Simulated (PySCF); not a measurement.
# CO (carbon monoxide) at B2PLYP/aug-cc-pVTZ

What is the vertical ionisation energy of CO (carbon monoxide) at B2PLYP/aug-cc-pVTZ? Input form: a Python script.

The results are computed with PySCF 2.14.0.

2 further runs of the same task are left out: 2 set aside as unsound or not needed. Runs told in other sessions of the task aren't counted.

**Measured values to compare with.**

From NIST CCCBDB, for the gas: vertical ionisation energy 14.01 eV.

The runs below are set against these values where they give the same quantity.

**1. The system as given**

CO: 2 atoms, total charge 0, spin state singlet. SMILES: `[C-]#[O+]`. The coordinates come from a PBE0-D4/def2-TZVP relaxation.

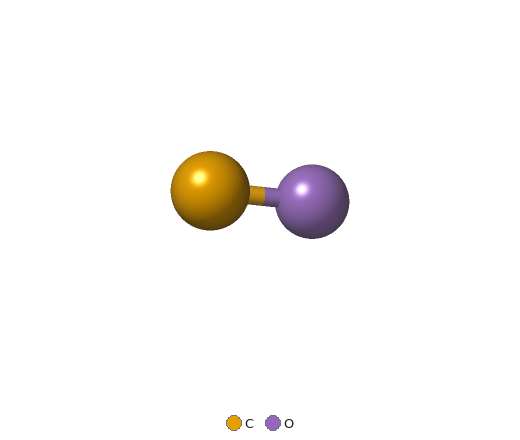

Viewed from a chosen angle; carbon amber, oxygen purple.

**2. A single-point energy at B2PLYP/aug-cc-pVTZ**

Contents of job.py:

```python
# [C-]#[O+]
from pyscf import gto, dft, mp

system = gto.Mole()
system.atom = '''
C        0.479900      -0.155100       0.247200
O       -0.479900       0.155100      -0.247200
'''
system.max_memory = 1860
system.basis = 'aug-cc-pvtz'
system.charge = 0
system.verbose = 4
system.build()

calc0 = dft.RKS(system, xc='0.53*HF + 0.47*B88, 0.73*LYP')
calc0.conv_tol = 1e-10
calc0.grids.level = 5
calc0.kernel()
if not calc0.converged:
    calc0 = calc0.newton().run(calc0.mo_coeff, calc0.mo_occ)

pt = mp.MP2(calc0, frozen=2).run()
energy = calc0.e_tot + 0.27 * pt.e_corr
print('PT2 part  %.8f' % (0.27 * pt.e_corr))
print('E(%s) = %.9f' % ('B2PLYP', energy))
```

Command:

```
$ OMP_NUM_THREADS=1 python job.py
```

The program printed:

```text
PySCF version 2.14.0

[INPUT] num. atoms = 2
[INPUT] num. electrons = 14
[INPUT] charge = 0
[INPUT] spin (= nelec alpha-beta = 2S) = 0
[INPUT] symmetry False subgroup None
[INPUT] Mole.unit = angstrom
[INPUT] Symbol           X                Y                Z      unit          X                Y                Z       unit  Magmom
[INPUT]  1 C      0.479900000000  -0.155100000000   0.247200000000 AA    0.906879567179  -0.293096521920   0.467140297992 Bohr   0.0
[INPUT]  2 O     -0.479900000000   0.155100000000  -0.247200000000 AA   -0.906879567179   0.293096521920  -0.467140297992 Bohr   0.0

nuclear repulsion = 22.6117833039058
number of shells = 26
number of NR pGTOs = 116
number of NR cGTOs = 92
basis = aug-cc-pvtz
ecp = {}

******** <class 'pyscf.dft.rks.RKS'> ********
method = RKS
initial guess = minao
damping factor = 0
level_shift factor = 0
DIIS = <class 'pyscf.scf.diis.CDIIS'>
diis_start_cycle = 1
diis_space = 8
diis_damp = 0
SCF conv_tol = 1e-10
SCF conv_tol_grad = None
SCF max_cycles = 50
direct_scf = True
direct_scf_tol = 1e-13
XC library pyscf.dft.libxc version 7.0.0
    S. Lehtola, C. Steigemann, M. J.T. Oliveira, and M. A.L. Marques.,  SoftwareX 7, 1–5 (2018)
XC functionals = 0.53*HF + 0.47*B88, 0.73*LYP
    A. D. Becke.,  Phys. Rev. A 38, 3098 (1988)
    C. Lee, W. Yang, and R. G. Parr.,  Phys. Rev. B 37, 785 (1988)
    B. Miehlich, A. Savin, H. Stoll, and H. Preuss.,  Chem. Phys. Lett. 157, 200 (1989)
radial grids:
    Treutler-Ahlrichs [JCP 102, 346 (1995); DOI:10.1063/1.469408] (M4) radial grids

becke partition: Becke, JCP 88, 2547 (1988); DOI:10.1063/1.454033
pruning grids: <function nwchem_prune>
grids dens level: 5
symmetrized grids: False
atomic radii adjust function: <function treutler_atomic_radii_adjust>
small_rho_cutoff = 0
Set gradient conv threshold to 1e-05
Initial guess from minao.
tot grids = 85960
init E= -113.295156482444
  HOMO = -0.365317966447584  LUMO = -0.020158411923751  gap/eV = 9.39227
cycle= 1 E= -113.111953334076  delta_E= 0.183  |g|= 0.54  |ddm|= 1.05
  HOMO = -0.478818121738041  LUMO = 0.0163644332380896  gap/eV = 13.47460
cycle= 2 E= -113.027234544518  delta_E= 0.0847  |g|= 0.896  |ddm|= 0.517
  HOMO = -0.459127659345009  LUMO = 0.0184338355265636  gap/eV = 12.99511
cycle= 3 E= -113.167278278537  delta_E= -0.14  |g|= 0.0188  |ddm|= 0.313
  HOMO = -0.455117223785107  LUMO = 0.0233895955436782  gap/eV = 13.02083
cycle= 4 E= -113.167354047485  delta_E= -7.58e-05  |g|= 0.00628  |ddm|= 0.0142
  HOMO = -0.456618987974029  LUMO = 0.0225883902377163  gap/eV = 13.03990
cycle= 5 E= -113.167360956749  delta_E= -6.91e-06  |g|= 0.000792  |ddm|= 0.00287
  HOMO = -0.45628876442715  LUMO = 0.0227204150626083  gap/eV = 13.03450
cycle= 6 E= -113.167361113093  delta_E= -1.56e-07  |g|= 0.000159  |ddm|= 0.00071
  HOMO = -0.45635742785079  LUMO = 0.0226809338307748  gap/eV = 13.03530
cycle= 7 E= -113.167361119668  delta_E= -6.58e-09  |g|= 1.13e-05  |ddm|= 0.000111
  HOMO = -0.45635601622771  LUMO = 0.0226820502921887  gap/eV = 13.03529
cycle= 8 E= -113.167361119714  delta_E= -4.64e-11  |g|= 5.14e-06  |ddm|= 1.23e-05
  HOMO = -0.456355205640108  LUMO = 0.022682192505329  gap/eV = 13.03527
Extra cycle  E= -113.167361119711  delta_E= 3.21e-12  |g|= 6.95e-06  |ddm|= 4.55e-06
converged SCF energy = -113.167361119711

******** <class 'pyscf.mp.mp2.RMP2'> ********
nocc = 5, nmo = 90
frozen orbitals 2
E(RMP2) = -113.610593969335  E_corr = -0.443232849623297
E(SCS-RMP2) = -113.60112750271  E_corr = -0.433766382999111
E_corr(same-spin) = -0.113207349864052
E_corr(oppo-spin) = -0.330025499759245
PT2 part  -0.11967287
E(B2PLYP) = -113.287033989
```

It took 7.8 s on 1 thread of Arm Neoverse N1, shared host; peak memory 0.42 GiB.

**3. The doublet cation, same level**

Contents of job.py:

```python
from pyscf import gto, dft, mp

mol = gto.Mole()
mol.atom = 'C 0.479900 -0.155100 0.247200; O -0.479900 0.155100 -0.247200'
mol.charge = 1
mol.spin = 1
mol.max_memory = 1860
mol.basis = 'aug-cc-pvtz'
mol.verbose = 4
mol.build()

calc0 = dft.UKS(mol)
calc0.xc = '0.53*HF + 0.47*B88, 0.73*LYP'
calc0.conv_tol = 1e-10
calc0.grids.level = 5
calc0.kernel()
if not calc0.converged:
    calc0 = calc0.newton().run(calc0.mo_coeff, calc0.mo_occ)

pt = mp.MP2(calc0, frozen=2).run()
e_final = calc0.e_tot + 0.27 * pt.e_corr
print('PT2 part  %.8f' % (0.27 * pt.e_corr))
print('E(%s) = %.9f' % ('B2PLYP', e_final))
```

Command:

```
$ OMP_NUM_THREADS=1 python job.py
```

The program printed:

```text
PySCF version 2.14.0

[INPUT] num. atoms = 2
[INPUT] num. electrons = 13
[INPUT] charge = 1
[INPUT] spin (= nelec alpha-beta = 2S) = 1
[INPUT] symmetry False subgroup None
[INPUT] Mole.unit = angstrom
[INPUT] Symbol           X                Y                Z      unit          X                Y                Z       unit  Magmom
[INPUT]  1 C      0.479900000000  -0.155100000000   0.247200000000 AA    0.906879567179  -0.293096521920   0.467140297992 Bohr   0.0
[INPUT]  2 O     -0.479900000000   0.155100000000  -0.247200000000 AA   -0.906879567179   0.293096521920  -0.467140297992 Bohr   0.0

nuclear repulsion = 22.6117833039058
number of shells = 26
number of NR pGTOs = 116
number of NR cGTOs = 92
basis = aug-cc-pvtz
ecp = {}

******** <class 'pyscf.dft.uks.UKS'> ********
method = UKS
initial guess = minao
damping factor = 0
level_shift factor = 0
DIIS = <class 'pyscf.scf.diis.CDIIS'>
diis_start_cycle = 1
diis_space = 8
diis_damp = 0
SCF conv_tol = 1e-10
SCF conv_tol_grad = None
SCF max_cycles = 50
direct_scf = True
direct_scf_tol = 1e-13
number electrons alpha = 7  beta = 6
XC library pyscf.dft.libxc version 7.0.0
    S. Lehtola, C. Steigemann, M. J.T. Oliveira, and M. A.L. Marques.,  SoftwareX 7, 1–5 (2018)
XC functionals = 0.53*HF + 0.47*B88, 0.73*LYP
    A. D. Becke.,  Phys. Rev. A 38, 3098 (1988)
    C. Lee, W. Yang, and R. G. Parr.,  Phys. Rev. B 37, 785 (1988)
    B. Miehlich, A. Savin, H. Stoll, and H. Preuss.,  Chem. Phys. Lett. 157, 200 (1989)
radial grids:
    Treutler-Ahlrichs [JCP 102, 346 (1995); DOI:10.1063/1.469408] (M4) radial grids

becke partition: Becke, JCP 88, 2547 (1988); DOI:10.1063/1.454033
pruning grids: <function nwchem_prune>
grids dens level: 5
symmetrized grids: False
atomic radii adjust function: <function treutler_atomic_radii_adjust>
small_rho_cutoff = 0
Set gradient conv threshold to 1e-05
tot grids = 85960
init E= -113.295156482444
[... the frontier-level lines of each cycle are left out ...]


cycle= 1 E= -112.501357208409  delta_E= 0.794  |g|= 0.522  |ddm|= 0.798
cycle= 2 E= -112.202613445835  delta_E= 0.299  |g|=  1.1  |ddm|= 0.647
cycle= 3 E= -112.65122197895  delta_E= -0.449  |g|= 0.0857  |ddm|= 0.403
cycle= 4 E= -112.655084534757  delta_E= -0.00386  |g|= 0.0234  |ddm|= 0.0515
cycle= 5 E= -112.656395788073  delta_E= -0.00131  |g|= 0.0134  |ddm|= 0.036
cycle= 6 E= -112.657103462809  delta_E= -0.000708  |g|= 0.00817  |ddm|= 0.0311
cycle= 7 E= -112.657421687789  delta_E= -0.000318  |g|= 0.00423  |ddm|= 0.0256
cycle= 8 E= -112.657500932967  delta_E= -7.92e-05  |g|= 0.0014  |ddm|= 0.0132
cycle= 9 E= -112.657510455353  delta_E= -9.52e-06  |g|= 0.000255  |ddm|= 0.00582
cycle= 10 E= -112.657510540004  delta_E= -8.47e-08  |g|= 3.48e-05  |ddm|= 0.000432
cycle= 11 E= -112.657510542185  delta_E= -2.18e-09  |g|= 6.43e-06  |ddm|= 7.93e-05
cycle= 12 E= -112.657510542215  delta_E= -2.98e-11  |g|= 7.76e-07  |ddm|= 7.97e-06
Extra cycle  E= -112.657510542216  delta_E= -9.38e-13  |g|= 6.87e-07  |ddm|= 5.75e-07
converged SCF energy = -112.657510542216  <S^2> = 0.79098529  2S+1 = 2.0405737

******** <class 'pyscf.mp.ump2.UMP2'> ********
nocc = (np.int64(5), np.int64(4)), nmo = (90, 90)
frozen orbitals 2
E(UMP2) = -113.082235096339  E_corr = -0.424724554122978
E(SCS-UMP2) = -113.067933694797  E_corr = -0.410423152580697
E_corr(same-spin) = -0.114514975807935
E_corr(oppo-spin) = -0.310209578315043
PT2 part  -0.11467563
E(B2PLYP) = -112.772186172
```

Run time: 17 s. Hardware: 1 thread of Arm Neoverse N1, shared host; peak memory 0.43 GiB.

**4. Summary of results**

At B2PLYP/aug-cc-pVTZ, 2 core orbitals frozen:

| quantity | value |
| --- | --- |
| singlet CO: total energy | -113.28703 Eh |
| singlet CO: dipole moment (SCF part) | 0.05 D |
| singlet CO: HOMO energy (SCF part's orbitals) | -12.42 eV |
| singlet CO: LUMO energy (SCF part's orbitals) | 0.62 eV |
| singlet CO: HOMO–LUMO gap (SCF part's orbitals) | 13.04 eV |
| doublet cation: total energy | -112.77219 Eh |
| doublet cation: HOMO energy (SCF part's orbitals) (highest over α and β) | -25.05 eV |
| doublet cation: LUMO energy (SCF part's orbitals) (lowest over α and β) | -15.25 eV |
| doublet cation: ⟨S²⟩ | 0.791 |
| vertical ionisation energy (to the doublet cation) | 14.010 eV |

What this shows: Removing an electron at fixed nuclei costs 14.01 eV (323 kcal/mol). −ε(HOMO) before ionisation, 12.42 eV, is 1.59 eV below this ionisation energy. The measured vertical value is 14.01 eV (NIST CCCBDB): this level is within 0.01 eV.
